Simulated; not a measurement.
**Run report: GaSiH$_{4}$SI, molecular dynamics**

The run: molecular dynamics of GaSiH$_{4}$SI, SMILES S[SiH2][GaH][I]. Method and program: RKS r2SCAN/def2-SVP.

The geometry comes from this level: PBE0-D4/def2-TZVP. Figures and captions count atoms from 1; the log counts them from 0 in places.

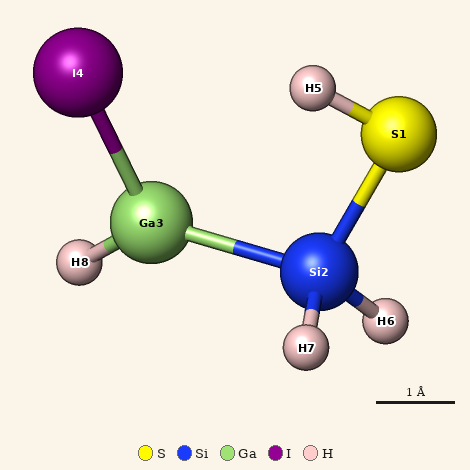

*The structure as given in the input (ball-and-stick view, seen at a tilt; atoms are numbered from 1 in the order of the input). Sticks mark near contacts.*

### Input
```yaml
crystal:
  periodic: [false, false, false]
  atoms:
    - {symbol: S, position_ang: [-1.539668, 1.602741, -0.329194]}
    - {symbol: Si, position_ang: [0.409907, 0.996067, 0.303403]}
    - {symbol: Ga, position_ang: [0.727275, -1.300159, -0.342291]}
    - {symbol: I, position_ang: [-1.408726, -2.608146, -0.141266]}
    - {symbol: H, position_ang: [-2.103528, 0.409427, -0.055961]}
    - {symbol: H, position_ang: [1.365244, 1.918978, -0.362918]}
    - {symbol: H, position_ang: [0.604660, 1.122361, 1.775519]}
    - {symbol: H, position_ang: [1.944845, -2.141248, -0.847291]}
basis:
  gaussian: {orbitals: def2-SVP}
hamiltonian: {xc: {name: r2SCAN}}
md: {timestep: 0.5 fs, n_steps: 30, ensemble: nvt_langevin, temperature: 1500, initial_velocities: maxwell_boltzmann, friction: 0.01, seed: 323}
```

Hardware: 4 threads of Intel Xeon, 15 GiB of memory available, shared host.

Launch command:
```bash
dft run in.yaml --threads 4 --pin off --events-out ev --progress --plain --max-ram 10444MiB
```

### Output
```
Functional definition: r2SCAN
  name "r2SCAN"
  cite "Furness, Kaplan, Ning, Perdew & Sun, J. Phys. Chem. Lett. 11, 8208 (2020) doi:10.1021/acs.jpclett.0c02405"
  cite "Furness, Kaplan, Ning, Perdew & Sun, J. Phys. Chem. Lett. 11, 9248 (2020) doi:10.1021/acs.jpclett.0c03077"
  parent r2scan
  parameter k0 = 0.174
  parameter k1 = 0.065
  parameter a1 = 4.9479
  exchange = r2scan_x(k0 = k0, k1 = k1, a1 = a1)
  correlation = r2scan_c
1304 factors; their error is unknown
mean field evaluation 1: about -79247.0154 eV, gradient 2.6e1 eV
mean field evaluation 2: about -79246.5386 eV, gradient 3.5e1 eV
mean field evaluation 4: about -79248.1900 eV, gradient 1.4e0 eV
mean field evaluation 8: about -79248.1218 eV, gradient 2.1e-2 eV
mean field -79248.12175408 eV, -2912.3147581561 hartree, gradient 1.8e-5 eV, S^2 0.000000; 0 other end points of the search recorded, 0 dependent functions left out
the calculation of the forces begins
reference -79248.12176487 eV, -2912.3147585528 hartree; 45, 45 occupied and 69, 69 virtual orbitals, 1304 factors
md step     0: t =     0.00 fs  T =  1312.5 K  F+E_penalty+E_count = -79248.12175408 eV  E_kin = 1.357230 eV  (27 SCF iters)
these checks for a lower state are left out or cut short: starts, cluster_reference, orbital_swaps, neighbouring_geometries, increment
1304 factors; their error is unknown
mean field evaluation 16: about -79248.1770 eV, gradient 1.5e0 eV
mean field -79248.10404322 eV, -2912.3141072943 hartree, gradient 1.9e-5 eV, S^2 0.000000; 0 other end points of the search recorded, 0 dependent functions left out
the calculation of the forces begins
reference -79248.10405402 eV, -2912.3141076912 hartree; 45, 45 occupied and 69, 69 virtual orbitals, 1304 factors
md step     1: t =     0.50 fs  T =  1232.7 K  F+E_penalty+E_count = -79248.10404322 eV  E_kin = 1.274707 eV  (28 SCF iters)
[... from here on the SCF iterations and repeated set-up lines of each step are left out, up to the last step ...]
md step     2: t =     1.00 fs  T =  1229.4 K  F+E_penalty+E_count = -79248.06509202 eV  E_kin = 1.271339 eV  (28 SCF iters)
md step     3: t =     1.50 fs  T =  1146.5 K  F+E_penalty+E_count = -79248.01247699 eV  E_kin = 1.185529 eV  (28 SCF iters)
md step     4: t =     2.00 fs  T =  1066.5 K  F+E_penalty+E_count = -79247.95433416 eV  E_kin = 1.102856 eV  (28 SCF iters)
md step     5: t =     2.50 fs  T =  1087.9 K  F+E_penalty+E_count = -79247.89440548 eV  E_kin = 1.124958 eV  (28 SCF iters)
md step     6: t =     3.00 fs  T =  1032.1 K  F+E_penalty+E_count = -79247.83767450 eV  E_kin = 1.067278 eV  (29 SCF iters)
md step     7: t =     3.50 fs  T =   972.8 K  F+E_penalty+E_count = -79247.79009932 eV  E_kin = 1.005960 eV  (28 SCF iters)
md step     8: t =     4.00 fs  T =   944.6 K  F+E_penalty+E_count = -79247.75185687 eV  E_kin = 0.976835 eV  (28 SCF iters)
md step     9: t =     4.50 fs  T =   926.6 K  F+E_penalty+E_count = -79247.72645771 eV  E_kin = 0.958179 eV  (28 SCF iters)
md step    10: t =     5.00 fs  T =   905.9 K  F+E_penalty+E_count = -79247.71469578 eV  E_kin = 0.936755 eV  (28 SCF iters)
md step    11: t =     5.50 fs  T =   845.5 K  F+E_penalty+E_count = -79247.70795201 eV  E_kin = 0.874304 eV  (27 SCF iters)
md step    12: t =     6.00 fs  T =   924.0 K  F+E_penalty+E_count = -79247.70250987 eV  E_kin = 0.955511 eV  (29 SCF iters)
md step    13: t =     6.50 fs  T =   862.8 K  F+E_penalty+E_count = -79247.69626738 eV  E_kin = 0.892248 eV  (28 SCF iters)
md step    14: t =     7.00 fs  T =   947.0 K  F+E_penalty+E_count = -79247.68271934 eV  E_kin = 0.979318 eV  (28 SCF iters)
md step    15: t =     7.50 fs  T =   963.7 K  F+E_penalty+E_count = -79247.66116854 eV  E_kin = 0.996537 eV  (29 SCF iters)
md step    16: t =     8.00 fs  T =   944.3 K  F+E_penalty+E_count = -79247.62973809 eV  E_kin = 0.976449 eV  (28 SCF iters)
md step    17: t =     8.50 fs  T =   868.3 K  F+E_penalty+E_count = -79247.58465292 eV  E_kin = 0.897926 eV  (28 SCF iters)
md step    18: t =     9.00 fs  T =   842.9 K  F+E_penalty+E_count = -79247.53053759 eV  E_kin = 0.871606 eV  (29 SCF iters)
md step    19: t =     9.50 fs  T =   794.7 K  F+E_penalty+E_count = -79247.46835815 eV  E_kin = 0.821774 eV  (27 SCF iters)
md step    20: t =    10.00 fs  T =   695.2 K  F+E_penalty+E_count = -79247.39941064 eV  E_kin = 0.718877 eV  (29 SCF iters)
md step    21: t =    10.50 fs  T =   664.7 K  F+E_penalty+E_count = -79247.33159791 eV  E_kin = 0.687315 eV  (29 SCF iters)
md step    22: t =    11.00 fs  T =   635.0 K  F+E_penalty+E_count = -79247.27681371 eV  E_kin = 0.656589 eV  (29 SCF iters)
md step    23: t =    11.50 fs  T =   613.9 K  F+E_penalty+E_count = -79247.23911485 eV  E_kin = 0.634826 eV  (29 SCF iters)
md step    24: t =    12.00 fs  T =   584.9 K  F+E_penalty+E_count = -79247.21510591 eV  E_kin = 0.604858 eV  (28 SCF iters)
md step    25: t =    12.50 fs  T =   663.8 K  F+E_penalty+E_count = -79247.20824447 eV  E_kin = 0.686448 eV  (28 SCF iters)
md step    26: t =    13.00 fs  T =   714.1 K  F+E_penalty+E_count = -79247.22347468 eV  E_kin = 0.738473 eV  (28 SCF iters)
md step    27: t =    13.50 fs  T =   800.4 K  F+E_penalty+E_count = -79247.24513599 eV  E_kin = 0.827638 eV  (29 SCF iters)
md step    28: t =    14.00 fs  T =   819.7 K  F+E_penalty+E_count = -79247.25775177 eV  E_kin = 0.847623 eV  (28 SCF iters)
md step    29: t =    14.50 fs  T =   834.1 K  F+E_penalty+E_count = -79247.26258032 eV  E_kin = 0.862526 eV  (29 SCF iters)
these checks for a lower state are left out or cut short: starts, cluster_reference, orbital_swaps, neighbouring_geometries, increment
1304 factors; their error is unknown
mean field -79247.26006371 eV, -2912.2830916193 hartree, gradient 1.9e-5 eV, S^2 0.000000; 0 other end points of the search recorded, 0 dependent functions left out
the calculation of the forces begins
reference -79247.26007444 eV, -2912.2830920134 hartree; 45, 45 occupied and 69, 69 virtual orbitals, 1304 factors
1304 factors; their error is unknown
mean field evaluation 256: about -79247.2601 eV, gradient 3.7e-4 eV
mean field -79247.26006371 eV, -2912.2830916193 hartree, gradient 1.9e-5 eV, S^2 0.000000; 1 other end points of the search recorded, 0 dependent functions left out
the calculation of the forces begins
reference -79247.26007444 eV, -2912.2830920134 hartree; 45, 45 occupied and 69, 69 virtual orbitals, 1304 factors
md step    30: t =    15.00 fs  T =   816.5 K  F+E_penalty+E_count = -79247.26006371 eV  E_kin = 0.844292 eV  (27 SCF iters)
```

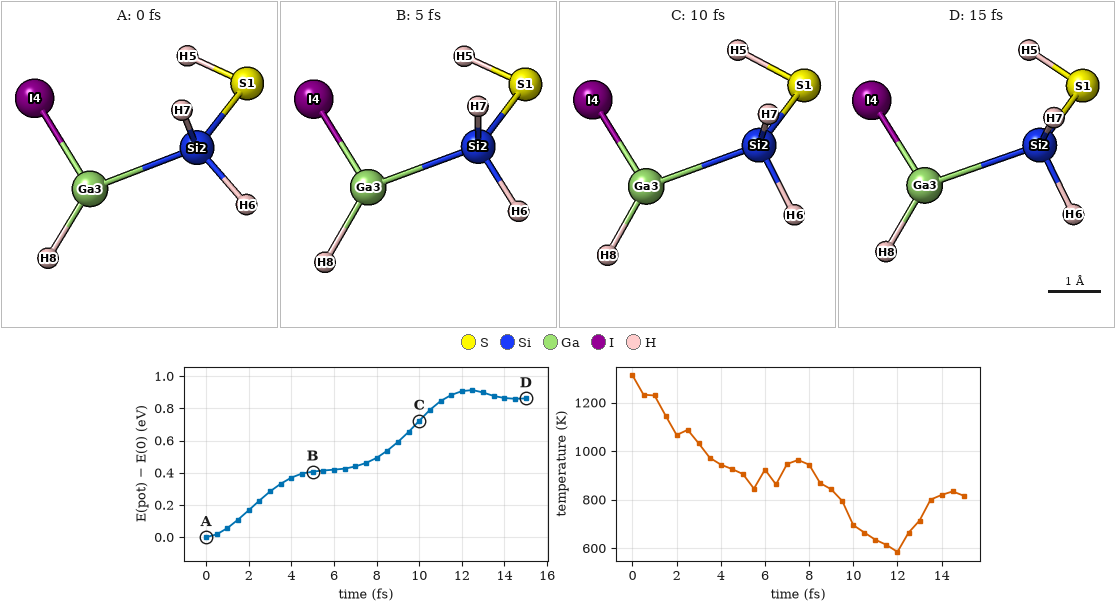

*Frames of the molecular dynamics (ball-and-stick, seen at a tilt) above the curves, on which the letters mark them.*

The trajectory kept here has 31 frames over 15 fs. The temperature starts at 1312 K, ranges from 585 to 1312 K and averages 766 K over the second half. The potential energy ends 0.862 eV above its first value. After an unweighted best fit of the last frame on the first, the root-mean-square displacement is 0.25 Å, and H7 has moved furthest (0.47 Å).

```
Total energy: -79247.26007444 eV, -2912.2830920134 hartree
Atom 0 at    -1.511024     1.592276    -0.350854 Å, force    -1.829654     3.395922    -2.625218 eV/Å
Atom 1 at     0.308644     1.137455     0.312595 Å, force     3.491977    -1.655966     0.456460 eV/Å
Atom 2 at     0.647887    -1.318874    -0.297085 Å, force     0.194755     2.408427     1.059395 eV/Å
Atom 3 at    -1.354724    -2.593920    -0.167734 Å, force    -1.552311    -0.964806     0.048143 eV/Å
Atom 4 at    -2.065864     0.587710     0.165110 Å, force    -1.467228    -2.539121     1.255564 eV/Å
Atom 5 at     1.395986     1.709062    -0.532326 Å, force    -0.140667     0.271663    -0.368762 eV/Å
Atom 6 at     0.594473     1.824668     1.585323 Å, force     0.132267    -0.294071     0.667441 eV/Å
Atom 7 at     1.837201    -2.079592    -0.740619 Å, force     1.170862    -0.622048    -0.493023 eV/Å
Dipole moment:     0.158077    -0.086872     0.084670 e Å
```

### Trajectory as extended XYZ (Å, eV, eV/Å), 12 of the 31 frames kept, from step=0 to step=30
```
8
Properties=species:S:1:pos:R:3:forces:R:3 step=0 time_fs=0.0 energy=-79248.12175 temperature=1312.5
S    -1.5397    1.6027   -0.3292   -0.1409   0.2622  -0.1693
Si    0.4099    0.9961    0.3034    0.1146  -0.1604   0.0109
Ga    0.7273   -1.3002   -0.3423    0.0933   0.0524  -0.0200
I    -1.4087   -2.6081   -0.1413   -0.0400  -0.0509   0.0044
H    -2.1035    0.4094   -0.0560   -0.1270  -0.1839   0.0652
H     1.3652    1.9190   -0.3629    0.0919   0.0750  -0.0458
H     0.6047    1.1224    1.7755    0.0497  -0.0001   0.1442
H     1.9448   -2.1412   -0.8473   -0.0416   0.0057   0.0104
8
Properties=species:S:1:pos:R:3:forces:R:3 step=3 time_fs=1.5 energy=-79248.01248 temperature=1146.5
S    -1.5339    1.5976   -0.3285    0.0384   1.3684  -0.5789
Si    0.3991    1.0094    0.2994    0.5225  -0.1885   1.1416
Ga    0.7155   -1.3037   -0.3379    0.7538  -0.1766  -0.1307
I    -1.4025   -2.6077   -0.1432   -0.1831  -0.1505   0.0042
H    -2.0599    0.4356   -0.0412   -0.6527  -1.2142   0.3161
H     1.3813    1.8700   -0.3932    0.1467   0.2123  -0.1283
H     0.5906    1.2451    1.8270   -0.0172  -0.2631  -0.8586
H     1.9878   -2.1647   -0.8582   -0.6082   0.4121   0.2347
8
Properties=species:S:1:pos:R:3:forces:R:3 step=5 time_fs=2.5 energy=-79247.89440 temperature=1087.9
S    -1.5291    1.5954   -0.3281   -0.1080   1.6690  -0.7699
Si    0.3908    1.0181    0.2959    0.8788  -0.1421   1.6550
Ga    0.7082   -1.3054   -0.3348    1.0648  -0.2309  -0.1565
I    -1.3992   -2.6068   -0.1449   -0.2769  -0.2153   0.0038
H    -2.0383    0.4389   -0.0254   -0.7770  -1.4500   0.3868
H     1.3977    1.8391   -0.4103    0.1117   0.2432  -0.1447
H     0.5824    1.3240    1.8520   -0.0397  -0.4491  -1.2991
H     2.0121   -2.1731   -0.8600   -0.8537   0.5752   0.3246
8
Properties=species:S:1:pos:R:3:forces:R:3 step=8 time_fs=4.0 energy=-79247.75186 temperature=944.6
S    -1.5220    1.5936   -0.3292   -0.7220   1.2522  -0.8105
Si    0.3776    1.0310    0.2937    1.4900  -0.0566   2.0938
Ga    0.6977   -1.3089   -0.3302    1.3779  -0.1483  -0.1074
I    -1.3938   -2.6047   -0.1471   -0.4383  -0.3220   0.0031
H    -2.0245    0.4234    0.0080   -0.5669  -0.9281   0.2595
H     1.4228    1.7989   -0.4308   -0.0158   0.2274  -0.1299
H     0.5823    1.4368    1.8734   -0.0853  -0.7041  -1.6762
H     2.0364   -2.1749   -0.8465   -1.0397   0.6795   0.3676
8
Properties=species:S:1:pos:R:3:forces:R:3 step=11 time_fs=5.5 energy=-79247.70795 temperature=845.5
S    -1.5151    1.5951   -0.3314   -1.6000   0.2589  -0.6410
Si    0.3639    1.0457    0.2956    2.0891  -0.1199   2.0533
Ga    0.6891   -1.3125   -0.3252    1.4736   0.1079  -0.0072
I    -1.3887   -2.6017   -0.1499   -0.6104  -0.4276   0.0082
H    -2.0288    0.3907    0.0476   -0.0991   0.1733  -0.0785
H     1.4434    1.7600   -0.4539   -0.1684   0.1955  -0.0841
H     0.5813    1.5244    1.8487   -0.0878  -0.8220  -1.5900
H     2.0312   -2.1615   -0.8381   -0.9970   0.6338   0.3394
8
Properties=species:S:1:pos:R:3:forces:R:3 step=14 time_fs=7.0 energy=-79247.68272 temperature=947.0
S    -1.5080    1.5973   -0.3347   -2.4887  -0.6882  -0.4448
Si    0.3511    1.0605    0.2995    2.5696  -0.3509   1.6154
Ga    0.6823   -1.3148   -0.3201    1.3867   0.4673   0.1447
I    -1.3831   -2.5993   -0.1529   -0.7765  -0.5162   0.0165
H    -2.0473    0.3513    0.0906    0.3777   1.2258  -0.4603
H     1.4571    1.7324   -0.4674   -0.2845   0.1666  -0.0747
H     0.5715    1.5878    1.7803   -0.0203  -0.7790  -1.0395
H     2.0046   -2.1389   -0.8258   -0.7641   0.4747   0.2427
8
Properties=species:S:1:pos:R:3:forces:R:3 step=16 time_fs=8.0 energy=-79247.62974 temperature=944.3
S    -1.5041    1.5981   -0.3369   -2.9908  -1.0413  -0.3943
Si    0.3430    1.0711    0.3021    2.8454  -0.6097   1.0457
Ga    0.6783   -1.3163   -0.3170    1.2232   0.7704   0.2929
I    -1.3796   -2.5974   -0.1550   -0.8816  -0.5687   0.0214
H    -2.0620    0.3342    0.1207    0.5963   1.6493  -0.6521
H     1.4654    1.7231   -0.4714   -0.3702   0.1271  -0.0821
H     0.5596    1.6268    1.7162    0.0783  -0.6312  -0.3631
H     1.9804   -2.1201   -0.8107   -0.5007   0.3041   0.1316
8
Properties=species:S:1:pos:R:3:forces:R:3 step=19 time_fs=9.5 energy=-79247.46836 temperature=794.7
S    -1.5004    1.5996   -0.3405   -3.5150  -1.2292  -0.4010
Si    0.3321    1.0856    0.3065    3.0986  -1.2832  -0.3608
Ga    0.6726   -1.3189   -0.3128    0.7165   1.3664   0.6038
I    -1.3742   -2.5948   -0.1580   -1.0431  -0.6474   0.0292
H    -2.0762    0.3274    0.1558    0.7542   1.9226  -0.8224
H     1.4739    1.7162   -0.4757   -0.4837   0.0647  -0.0933
H     0.5445    1.6602    1.6142    0.3073  -0.0923   1.1776
H     1.9284   -2.0916   -0.7794    0.1652  -0.1017  -0.1331
8
Properties=species:S:1:pos:R:3:forces:R:3 step=22 time_fs=11.0 energy=-79247.27681 temperature=635.0
S    -1.5000    1.6005   -0.3425   -3.7053  -0.8281  -0.6017
Si    0.3231    1.0995    0.3093    3.0723  -2.1752  -1.7101
Ga    0.6665   -1.3201   -0.3081   -0.0166   2.0526   0.9637
I    -1.3690   -2.5931   -0.1610   -1.1882  -0.7334   0.0345
H    -2.0816    0.3695    0.1703    0.6523   1.6064  -0.7434
H     1.4637    1.7066   -0.4824   -0.4162   0.1103  -0.1976
H     0.5404    1.6802    1.5389    0.5604   0.5933   2.7171
H     1.8736   -2.0611   -0.7539    1.0412  -0.6259  -0.4626
8
Properties=species:S:1:pos:R:3:forces:R:3 step=25 time_fs=12.5 energy=-79247.20824 temperature=663.8
S    -1.5022    1.5985   -0.3448   -3.4144   0.3389  -1.1225
Si    0.3156    1.1131    0.3108    3.1629  -2.5462  -1.8850
Ga    0.6606   -1.3203   -0.3038   -0.5716   2.5777   1.2426
I    -1.3636   -2.5931   -0.1636   -1.3151  -0.8191   0.0363
H    -2.0736    0.4490    0.1656    0.1512   0.5066  -0.2925
H     1.4490    1.6975   -0.4961   -0.3493   0.1604  -0.2763
H     0.5509    1.7194    1.5117    0.6217   0.7947   3.0078
H     1.8357   -2.0437   -0.7379    1.7147  -1.0130  -0.7104
8
Properties=species:S:1:pos:R:3:forces:R:3 step=27 time_fs=13.5 energy=-79247.24514 temperature=800.4
S    -1.5052    1.5955   -0.3472   -2.8832   1.5656  -1.6893
Si    0.3112    1.1222    0.3119    3.3407  -2.2954  -1.1325
Ga    0.6561   -1.3202   -0.3014   -0.5166   2.6666   1.2675
I    -1.3598   -2.5935   -0.1653   -1.4049  -0.8779   0.0393
H    -2.0680    0.5095    0.1595   -0.4532  -0.7000   0.2664
H     1.4310    1.7017   -0.5096   -0.3029   0.1784  -0.3044
H     0.5665    1.7614    1.5250    0.4766   0.4732   2.2703
H     1.8273   -2.0479   -0.7355    1.7434  -1.0104  -0.7173
8
Properties=species:S:1:pos:R:3:forces:R:3 step=30 time_fs=15.0 energy=-79247.26006 temperature=816.5
S    -1.5110    1.5923   -0.3509   -1.8297   3.3959  -2.6252
Si    0.3086    1.1375    0.3126    3.4920  -1.6560   0.4565
Ga    0.6479   -1.3189   -0.2971    0.1948   2.4084   1.0594
I    -1.3547   -2.5939   -0.1677   -1.5523  -0.9648   0.0481
H    -2.0659    0.5877    0.1651   -1.4672  -2.5391   1.2556
H     1.3960    1.7091   -0.5323   -0.1407   0.2717  -0.3688
H     0.5945    1.8247    1.5853    0.1323  -0.2941   0.6674
H     1.8372   -2.0796   -0.7406    1.1709  -0.6220  -0.4930
```

### Summary

```csv
quantity,value
outcome,finished
mean temperature over the second half,766 K
trajectory,"30 steps, 15 fs"
ensemble,nvt_langevin
temperature in the input,1500 K
time step,0.5 fs
potential energy (last step),−79247.2601 eV
SCF solution under orbital rotations (last step),stable
largest force (length of the vector) (last step),4.666 eV/Å
dipole moment (last step),0.96 D
wall time,48 s (CPU time 2.9 min)
peak memory,0.45 GiB
```

So short a trajectory is not equilibrated. The logged temperature at the start can lie below the typed one, since it is counted over all degrees of freedom. The temperature stays far from the 1500 K of the thermostat over the second half: the run isn't equilibrated.
